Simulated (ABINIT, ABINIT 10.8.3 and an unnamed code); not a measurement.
**TePb (Fm-3m): one GW calculation in two programs**

At matched settings, how closely do two programs agree for TePb (Fm-3m)?

Program: ABINIT 10.8.3 and the unnamed code. Level of theory: PBE and many-body steps on it, plane waves. Results are calculated unless marked as measured.

### 1. The starting structure

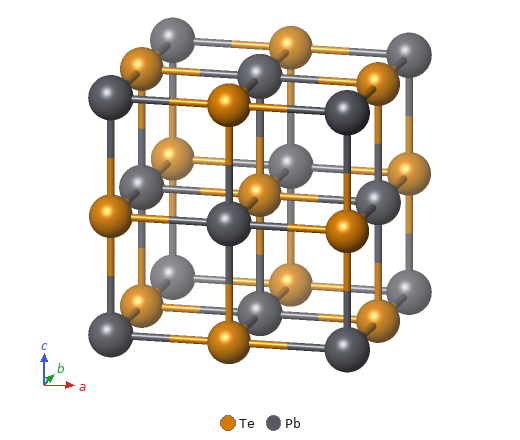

The starting structure, seen slightly off an axis (tellurium orange, lead dark grey). This picture shows the conventional cell, with its axes. Some periodic images of atoms are drawn too.

The cell and positions come from the Crystallography Open Database and are kept as given unless a step says otherwise. Spin-orbit coupling is left out unless a step names it.

### 2. Empty states on the mesh, 4×4×4 mesh, 687 bands

This step: ABINIT 10.8.3; DFT, PBE, plane waves, norm-conserving pseudopotentials.

The sums over transitions need many empty states on a uniform mesh; this step solves for them.

run.abi reads:

```
acell 3*1.0 Angstrom
rprim 
  -0.000000000000 3.231000000000 3.231000000000
  3.231000000000 0.000000000000 3.231000000000
  3.231000000000 3.231000000000 0.000000000000
ntypat 2
znucl 52 82
natom 2
typat 1 2
xred 
  0.500000000000 0.500000000000 0.500000000000
  0.000000000000 0.000000000000 0.000000000000
pp_dirpath "pseudos"
pseudos "Te.upf, Pb.upf"
ecut 39
ngkpt 4 4 4
nshiftk 1
shiftk 0 0 0
kptopt 1
chksymbreak 0
iscf -2
irdden 1
istwfk *1
nband 687
nbdbuf 62
tolwfr 1e-09
nstep 60
prtvol 0
indata_prefix "in"
outdata_prefix "out"
tmpdata_prefix "tmp"
```

Command:

```bash
> OMP_NUM_THREADS=1 mpirun -n 4 abinit run.abi > log
```

Numbers of over 12 decimals in the logs are rounded to 6 here.

Output:

```text
.Version 10.8.3 of ABINIT. v10.8.2 released Aug 2026.

 Symmetries : space group Fm -3 m (#225); Bravais cF (face-center cubic)
[... echo of the input left out ...]
== DATASET  1 ==================================================================
-   mpi_nproc: 4, omp_nthreads: 1 (-1 if OMP is not activated)

--- !DatasetInfo
iteration_state: {dtset: 1, }
dimensions: {natom: 2, nkpt: 8, mband: 687, nsppol: 1, nspinor: 1, nspden: 1, mpw: 5346, }
cutoff_energies: {ecut:  39.0, pawecutdg:  -1.0, }
[...]
9.39435    9.44447    9.50342    9.50346    9.50362    9.51627    9.52038    9.52039
   9.52064    9.53041    9.53747    9.53753    9.53767    9.59923    9.66036    9.66212
   9.66505    9.66765    9.67008    9.68169    9.68876    9.69215    9.69656
 prteigrs : prtvol=0 or 1, do not print more k-points.

== END DATASET(S) ==============================================================
================================================================================

 -outvars: echo values of variables after computation  --------
            nband         687
             nkpt           8
          spgroup         225
 [... the other variables as echoed above ...]

 Calculation completed.
```

Hardware: 4 MPI ranks of Arm Neoverse V1, shared host.

Numbers from this step:

* gap: 0.7388 eV
* k of the valence top: 0.5, 0, 0
* k of the conduction bottom: 0.5, 0, 0
* least direct gap: 0.7388 eV
* k points computed: 8
* lowest point of the top converged band, above the valence top: 235.8797 eV

On this mesh the gap is 0.739 eV.

The density comes from a self-consistent run that is not shown.

### 3. Screening, 4×4×4 mesh, 268 bands, screening to 247.6 eV

The RPA dielectric matrix is built and inverted for each q.

This step: RPA screening on PBE, plane waves, norm-conserving pseudopotentials.

Changes to run.abi since step 2:

```diff
@@ -20,10 +20,11 @@
 chksymbreak 0
-iscf -2
-irdden 1
 istwfk *1
-nband 687
-nbdbuf 62
-tolwfr 1e-09
-nstep 60
-prtvol 0
+occopt 1
+irdwfk 1
+optdriver 3
+nband 268
+ecuteps 9.1
+inclvkb 2
+awtr 1
+symchi 1
 indata_prefix "in"
```

Output:

```text
.Version 10.8.3 of ABINIT. v10.8.2 released Aug 2026.

 Symmetries : space group Fm -3 m (#225); Bravais cF (face-center cubic)
[... echo of the input left out ...]
== DATASET  1 ==================================================================
-   mpi_nproc: 4, omp_nthreads: 1 (-1 if OMP is not activated)

--- !DatasetInfo
iteration_state: {dtset: 1, }
dimensions: {natom: 2, nkpt: 8, mband: 268, nsppol: 1, nspinor: 1, nspden: 1, mpw: 5346, }
cutoff_energies: {ecut:  39.0, pawecutdg:  -1.0, }
electrons: {nelect:   4.60000000E+01, charge:   0.00000000E+00, occopt:   1.00000000E+00, tsmear:   1.00000000E-02, }

 SCREENING: Calculation of the susceptibility and dielectric matrices

 Based on a program developped by R.W. Godby, V. Olevano, G. Onida, and L. Reining.
 Incorporated in ABINIT by V. Olevano, G.-M. Rignanese, and M. Torrent.
.Using double precision arithmetic ; gwpc =  8

[... cell and pseudopotentials left out ...]
--------------------------------------------------------------------------------

 ==== K-mesh for the wavefunctions ====
 Number of points in the irreducible wedge :     8
[... list of points left out ...]
 Together with 48 symmetry operations and time-reversal symmetry
 yields    64 points in the full Brillouin Zone.

 ==== Q-mesh for the screening function ====
 Number of points in the irreducible wedge :     8
[... list of points left out ...]
 Together with 48 symmetry operations and time-reversal symmetry
 yields    64 points in the full Brillouin Zone.

 setmesh: FFT mesh size selected  =    36x   36x   36
          total number of points  =        46656

 vcoul_init : cutoff-mode = AUXILIARY_FUNCTION
 q-points for optical limit:   1
     1)      0.000010    0.000020    0.000030

- screening: taking advantage of time-reversal symmetry
- Maximum band index for partially occupied states nbvw = 23
- Remaining bands to be divided among processors   nbcw = 245
- Number of bands treated by each node ~61

 Number of electrons calculated from density =   46.0000; Expected =   46.0000
 average of density, n =  0.101046
 r_s =    1.3319
 omega_plasma =   30.6631 [eV]

 calculating chi0 at frequencies [eV] :
  1    0.000000E+00    0.000000E+00
  2    0.000000E+00    3.066308E+01

--------------------------------------------------------------------------------
  q-point number  1        q = ( 0.000000, 0.000000, 0.000000) [r.l.u.]
--------------------------------------------------------------------------------
[... chi0 elements left out ...]
 For q-point:  0.000010 0.000020 0.000030
  dielectric constant =  38.5516
  dielectric constant without local fields =  41.2420

  Average fulfillment of the sum rule on Im[epsilon] for q-point    1 :     79.84  [%]
[... wings left out ...]
  q-point number  2        q = ( 0.250000, 0.000000, 0.000000) [r.l.u.]
--------------------------------------------------------------------------------
[... chi0 elements left out ...]
  Average fulfillment of the sum rule on Im[epsilon] for q-point    2 :     86.93  [%]

 [... 6 further q-points ...]
```

Numbers from this step:

```
ε∞ with local fields, on this mesh, along the program's q direction : 38.55
the same without local fields                                       : 41.24
plasma frequency                                                    : 30.66 eV
plane waves in the screening matrix                                 : 609
```

Local fields lower ε∞ by 7 %.

### 4. ABINIT, norm-conserving, Godby-Needs plasmon pole

The self-energy is evaluated for the states that the input lists, and the levels follow from it, in one-shot runs by the linearised quasiparticle equation.

This step: G0W0 on PBE, plane waves, norm-conserving pseudopotentials.

Changes to run.abi since step 3:

```diff
@@ -23,8 +23,17 @@
 irdwfk 1
-optdriver 3
+optdriver 4
 nband 268
+gwcalctyp 0
+ecutsigx 39
+symsigma 1
+nkptgw 2
+kptgw 
+  0.5000000000 0.0000000000 0.0000000000
+  0.0000000000 0.0000000000 0.0000000000
+bdgw 
+  21 26
+  21 26
 ecuteps 9.1
-inclvkb 2
-awtr 1
-symchi 1
+irdscr 1
+ppmodel 1
 indata_prefix "in"
```

Output:

```text
.Version 10.8.3 of ABINIT. v10.8.2 released Aug 2026.

 Symmetries : space group Fm -3 m (#225); Bravais cF (face-center cubic)
[... echo of the input left out ...]
== DATASET  1 ==================================================================
-   mpi_nproc: 4, omp_nthreads: 1 (-1 if OMP is not activated)

--- !DatasetInfo
iteration_state: {dtset: 1, }
dimensions: {natom: 2, nkpt: 8, mband: 268, nsppol: 1, nspinor: 1, nspden: 1, mpw: 5346, }
cutoff_energies: {ecut:  39.0, pawecutdg:  -1.0, }
electrons: {nelect:   4.60000000E+01, charge:   0.00000000E+00, occopt:   1.00000000E+00, tsmear:   1.00000000E-02, }

 SIGMA: Calculation of the GW corrections

 Based on a program developped by R.W. Godby, V. Olevano, G. Onida, and L. Reining.
 Incorporated in ABINIT by V. Olevano, G.-M. Rignanese, and M. Torrent.
.Using double precision arithmetic ; gwpc =  8

[... cell and pseudopotentials left out ...]
--------------------------------------------------------------------------------

 ==== K-mesh for the wavefunctions ====
 Number of points in the irreducible wedge :     8
[... list of points left out ...]
 Together with 48 symmetry operations and time-reversal symmetry
 yields    64 points in the full Brillouin Zone.

 ==== Q-mesh for screening function ====
 Number of points in the irreducible wedge :     8
[... list of points left out ...]
 Together with 48 symmetry operations and time-reversal symmetry
 yields    64 points in the full Brillouin Zone.

 vcoul_init : cutoff-mode = AUXILIARY_FUNCTION
 q-points for optical limit:   1
     1)      0.000010    0.000020    0.000030
 setmesh: FFT mesh size selected  =    50x   50x   50
          total number of points  =       125000

 Number of electrons calculated from density =   46.0000; Expected =   46.0000
 average of density, n =  0.101046
 r_s =    1.3319
 omega_plasma =   30.6631 [eV]

 === KS Band Gaps ===
  >>>> For spin  1
   Minimum direct gap =   0.7389 [eV], located at k-point      :   0.5000  0.0000  0.0000
   Fundamental gap    =   0.7389 [eV], Top of valence bands at :   0.5000  0.0000  0.0000
                                       Bottom of conduction at :   0.5000  0.0000  0.0000
 SIGMA fundamental parameters:
 PLASMON POLE MODEL  1
 number of plane-waves for SigmaX                 5209
 number of plane-waves for SigmaC and W            609
 number of plane-waves for wavefunctions          5209
 number of bands                                   268
 number of independent spin polarizations            1
 number of spinorial components                      1
 number of k-points in IBZ                           8
 number of q-points in IBZ                           8
 number of symmetry operations                      48
 number of k-points in BZ                           64
 number of q-points in BZ                           64
 number of frequencies for dSigma/dE                 9
 frequency step for dSigma/dE [eV]                0.25
 number of omega for Sigma on real axis              0
 max omega for Sigma on real axis  [eV]           0.00
 zcut for avoiding poles [eV]                     0.10

 EPSILON^-1 parameters (SCR file):
 dimension of the eps^-1 matrix on file            609
 dimension of the eps^-1 matrix used               609
 number of plane-waves for wavefunctions          5209
 number of bands                                   268
 number of q-points in IBZ                           8
 number of frequencies                               2
 number of real frequencies                          1
 number of imag frequencies                          1

 matrix elements of self-energy operator (all in [eV])

 Perturbative Calculation

--- !SelfEnergy_ee
iteration_state: {dtset: 1, }
kpoint     : [   0.500,    0.000,    0.000, ]
spin       : 1
KS_gap     :    0.739
QP_gap     :    0.928
Delta_QP_KS:    0.189
data: !SigmaeeData |
     Band     E0 <VxcDFT>   SigX SigC(E0)      Z dSigC/dE  Sig(E)    E-E0       E
       21   6.340 -12.692 -14.527   1.090   0.789  -0.267 -13.280  -0.588   5.753
       22   6.340 -12.692 -14.527   1.090   0.789  -0.267 -13.280  -0.588   5.753
       23   7.229 -13.010 -13.885   0.338   0.798  -0.253 -13.438  -0.428   6.801
       24   7.968 -10.337  -7.126  -3.507   0.808  -0.237 -10.576  -0.239   7.728
       25   8.507 -10.665  -7.476  -3.479   0.806  -0.241 -10.899  -0.234   8.272
       26   8.507 -10.665  -7.476  -3.479   0.806  -0.241 -10.899  -0.234   8.272

--- !SelfEnergy_ee
iteration_state: {dtset: 1, }
kpoint     : [   0.000,    0.000,    0.000, ]
spin       : 1
KS_gap     :    5.425
QP_gap     :    5.937
Delta_QP_KS:    0.512
data: !SigmaeeData |
     Band     E0 <VxcDFT>   SigX SigC(E0)      Z dSigC/dE  Sig(E)    E-E0       E
[...]
24  11.309 -11.610  -7.068  -4.655   0.791  -0.264 -11.699  -0.089  11.219
       25  11.309 -11.610  -7.068  -4.655   0.791  -0.264 -11.699  -0.089  11.219
       26  11.309 -11.610  -7.068  -4.655   0.791  -0.264 -11.699  -0.089  11.219

== END DATASET(S) ==============================================================
================================================================================

 -outvars: echo values of variables after computation  --------
           etotal      0.0000000000E+00
            nband         268
             nkpt           8
          spgroup         225
 [... the other variables as echoed above ...]

 Calculation completed.
```

Hardware: 4 MPI ranks.

This step gave:

```yaml
g0w0_gap_on_the_points_computed: 0.9270 eV
starting_gap_on_the_mesh: 0.7388 eV
k_of_the_valence_top: 0.5, 0, 0
k_of_the_conduction_bottom: 0.5, 0, 0
z_at_the_valence_top: 0.798
z_at_the_conduction_bottom: 0.808
least_direct_g0w0_gap_on_the_computed_points: 0.9270 eV
```

The gap on the mesh goes from 0.74 eV to 0.93 eV, a correction of +0.19 eV.

### 5. The unnamed code, norm-conserving, Godby-Needs plasmon pole

This step: unnamed code; G0W0 on PBE, plane waves, norm-conserving pseudopotentials.

G0W0 replaces the xc potential by the self-energy, built once from these orbitals. Only a window of levels is corrected, while the sums run over the empty bands that the input names.

input.yaml reads:

```yaml
crystal:
  lattice:
    - [0.0, 3.231, 3.231]
    - [3.231, 0.0, 3.231]
    - [3.231, 3.231, 0.0]
  atoms:
    - { symbol: Te, position: [0.5, 0.5, 0.5] }
    - { symbol: Pb, position: [0.0, 0.0, 0.0] }
kpoints:
  mp_grid: { grid: [4, 4, 4] }
hamiltonian:
  xc: pbe
  pseudopotentials: { kind: nc, accuracy: stringent }
scf:
  occupations: { method: fixed }
gw:
  n_empty_bands: 245
  ecut_chi: 247.62
  qp_bands: [v2, c2]
  qp_kpoints: [[0.5, 0.0, 0.0], [0.0, 0.0, 0.0]]
  screening: { model: godby_needs }
  pair_densities: pseudo
  plasmon_pole_fit_frequency: 30.6631
basis:
  ecutwfc: 1061.24
```

Command:

```bash
> dft run input.yaml --threads 4 --pin off --max-ram 14745MiB --backend cpu --events-out ev --progress --plain --runs-dir out
```

Output:

```text
Warning: basis.ecutwfc = 1061.24 eV is below the records' recommended 1450 eV, and the density's cutoff is lower with it unless basis.ecutrho_ratio is high enough to keep the records' density cutoff: compare with a run at a higher cutoff
Engine: dft, aarch64-unknown-linux-gnu
Pseudopotentials: kind: nc
Pseudopotential: Te, nc, valence charge 24, recommended cutoff 1450 eV (normal), Te.nc.paw (PseudoDojo's, or run here from an input of PseudoDojo's; its table is named by hamiltonian.pseudopotentials.accuracy)
Pseudopotential: Pb, nc, valence charge 22, recommended cutoff 1197.300995 eV (normal), Pb.nc.paw (PseudoDojo's, or run here from an input of PseudoDojo's; its table is named by hamiltonian.pseudopotentials.accuracy)
Functional definition: PBE
  parameter kappa = 0.804
  parameter beta = 0.066725
  exchange = pbe_x(kappa = kappa, mu = beta*pi^2/3)
  correlation = pbe_c(beta = beta)
Crystal: 2 atoms, lattice volume = 67.459 Å³
Basis set: ecut = 1061.24 eV, 5209 PW (Γ)
Bands: 28, of which v1, the nominal top of the filled ones, is band 23 counted from 1 (22 counted from 0)
Symmetry: 48 space group operations
Space group: Fm-3m (ITA 225), of the structure as read, at distance tolerance 4.1e-5 Å
k-points: 8 of 64
Non-local potential: Te, projectors of the file, l = 0: 2, l = 1: 2, l = 2: 2, l = 3: 2
Non-local potential: Pb, projectors of the file, l = 0: 2, l = 1: 2, l = 2: 2, l = 3: 1
Initial density: superposition of atomic densities (chi_scale 0.1, normalization cell, long waves kept (reshape's long-wave potential 0.00 eV rms))
Initial wavefunctions: pseudopotential atomic-orbital guess
Functional: x = pbe(κ = 0.804, μ = 0.219515), c = pbe(β = 0.066725)
SCF iter   1: F=—  HF=-13342.436308 eV  |F-HF|=—  |Δ(HF+E_count)|=         —  Δρ=3.34e-2  dr2=1.87e0  ethr=3.10e-3  ⟨swp⟩=5.5  Hψ=793  notcnv=0  defer=17
preconditioner: auto → none  [insulator: Δε(μ)=0.998 eV  Ē_g=14.990 eV  n_scr=14 (ndim 8)  ℏωp=20.2 eV  f_vac=0.040  ε∞_Penn≈2.8]
SCF iter   2: F=—  HF=-13341.857908 eV  |F-HF|=—  |Δ(HF+E_count)|=   5.78e-1  Δρ=1.54e-2  dr2=1.63e-1  ethr=3.10e-3  ⟨swp⟩=3.2  Hψ=419  notcnv=0  defer=17
SCF iter   3: F=—  HF=-13341.811416 eV  |F-HF|=—  |Δ(HF+E_count)|=   4.65e-2  Δρ=4.91e-3  dr2=7.79e-3  ethr=3.54e-4  ⟨swp⟩=3.4  Hψ=458  notcnv=0  defer=19
SCF iter   4: F=—  HF=-13341.813611 eV  |F-HF|=—  |Δ(HF+E_count)|=   2.19e-3  Δρ=1.19e-3  dr2=4.28e-4  ethr=1.69e-5  ⟨swp⟩=3.0  Hψ=392  notcnv=0  defer=19
SCF iter   5: F=—  HF=-13341.813456 eV  |F-HF|=—  |Δ(HF+E_count)|=   1.56e-4  Δρ=4.30e-4  dr2=5.10e-5  ethr=9.31e-7  ⟨swp⟩=2.0  Hψ=412  notcnv=0  defer=19
SCF iter   6: F=—  HF=-13341.813438 eV  |F-HF|=—  |Δ(HF+E_count)|=   1.73e-5  Δρ=9.05e-5  dr2=2.65e-6  ethr=1.11e-7  ⟨swp⟩=2.2  Hψ=404  notcnv=0  defer=18
SCF iter   7: F=-13341.813438 eV  HF=-13341.813438 eV  |F-HF|=3.26e-8  |Δ(HF+E_count)|=   7.96e-7  Δρ=1.09e-5  dr2=3.40e-8  ethr=2.17e-10  ⟨swp⟩=11.9  Hψ=1449  notcnv=0
SCF 1 converged in 7 iterations: F = -13341.813438 eV  dr2 = 3.40e-8
NSCF: frozen V_eff on 8 k-points
G₀W₀ screening: q 1/8
[... further progress lines ...]
NSCF: frozen V_eff on 1 k-points
SCF converged after 7 iterations
Free energy (F): -13341.813438 eV
Harris-Foulkes:  -13341.813438 eV  (|F-HF|=3.26e-8)
Internal energy: -13341.813438 eV  (E = F + TS)
E sigma→0 (E₀):  -13341.813438 eV
Fermi energy:    10.579828 eV
--- Per-component energies (eV) ---
  E_band       = -1829.698460
  E_kinetic    = 4177.164509
  E_local      = -13240.139833  (includes V_loc(G=0)·N_el)
  E_nonlocal   = -11.851318
  E_hartree    = 4339.081124
  E_xc         = -1909.060962
  E_vxc        = -1433.041004  (∫ρ·V_xc dr)
  E_ewald      = -6697.006957
  E_smearing   = -0.000000  (= −TS)
  E_closure    = -0.000000  (closes the sum)
  Σ components = -13341.813438   (vs F -13341.813438, Δ=0.00e0)
--- Band table (eV; the first three rows and the last of 8) ---
  k-point 0: bands = [... 19 lower, 4.9762, 9.2355, 9.2355, 9.2355, 14.6599, 14.6599, 14.6599, 16.4103, ... 1 higher]
  k-point 1: bands = [... 19 lower, 3.5646, 9.3988, 9.3988, 9.9259, 12.7057, 13.0374, 13.0374, 16.5515, ... 1 higher]
  k-point 2: bands = [... 19 lower, 1.9943, 9.6927, 9.6927, 10.5798, 11.3181, 11.8582, 11.8582, 18.9660, ... 1 higher]
  k-point 7: bands = [... 19 lower, 2.5967, 6.8001, 6.8001, 10.2219, 12.2564, 15.8108, 15.8108, 17.4352, ... 1 higher]
--- G₀W₀: ω_p = 30.6631 eV, 64 q-points, 245 empty bands' worth ---
  eigenvalues of the whole cell's RPA ε∞ on this k-mesh (on a slab, of 1 + 4πα/V) = 38.5713, 38.5713, 38.5713; static W/v taken at q = 0 is 0.025926
  GN-PPA: 7847198/22924137 pairs with Re ω̃² < 0 across q-mesh
  bands read: the sum over 268 bands ends inside a degenerate multiplet in 5 slots, whose members it reads at an even weight; the widest, k=0: bands 268 to 270 (counted from 1) at 1/3 each
    ik  band        ε_KS         Σx   Σc(E_QP)       V_xc       Z   E_QP_lin       E_QP  E_QP is
     0    22      9.2355   -14.4459     1.5086   -12.3235  0.7853     8.6193     8.6217  root
     0    23      9.2355   -14.4459     1.5086   -12.3235  0.7853     8.6193     8.6217  root
     0    24     14.6599    -7.0718    -4.6566   -11.6111  0.7914    14.5425    14.5425  root
     0    25     14.6599    -7.0718    -4.6566   -11.6111  0.7914    14.5425    14.5425  root
     2    22      9.6927   -14.6365     1.3397   -12.6918  0.7877     9.0856     9.0877  root
     2    23     10.5798   -13.9921     0.5016   -13.0089  0.7966    10.0972    10.0982  root
     2    24     11.3181    -7.1275    -3.4904   -10.3362  0.8065    11.0368    11.0363  root
     2    25     11.8582    -7.4795    -3.4344   -10.6651  0.8050    11.6097    11.6093  root
```

Wall time 57 s (4 threads); peak memory 1.4 GiB.

This step gave:

| Quantity | Value |
| --- | --- |
| G0W0 gap on the points computed | 0.9381 eV |
| starting gap on the mesh | 0.7382 eV |
| Z at the valence top | 0.7966 |
| Z at the conduction bottom | 0.8065 |
| k of the valence top | 0, 0, -0.5 |
| k of the conduction bottom | 0, 0, -0.5 |
| gap by the linearised equation | 0.9395 eV |

Against G0W0 in ABINIT (4×4×4 mesh, 268 bands, screening to 247.6 eV, Godby-Needs plasmon pole), the gap moves by +0.011 eV.

(Part 1 of 2 ends here.)

[Paths, hosts, dates, memory and timing lines, banners, echoed tables and standing remarks are left out of the program output.]

[Logs are printed without paths, hosts, clocks, repeated set-up lines and the standing remarks that a program may print on its own settings, such as how far it seeks lower states.]

[Runs of the session that timed out or met a known fault of the program may be left out.]

[Hosts, paths, dates, database ids (printed as entryN), source tags and the programs' standing remarks are cut or masked in the printed files.]

[G0W0 gaps are taken among the corrected bands and points alone; a level outside them can change the order at an edge.]

[Where the unnamed code stands beside ABINIT at settings called matched, ABINIT's density can come from a denser mesh and the files from another edition; pairs whose starting gaps differed by over 0.03 eV were left out, so agreement reads better than it is.]
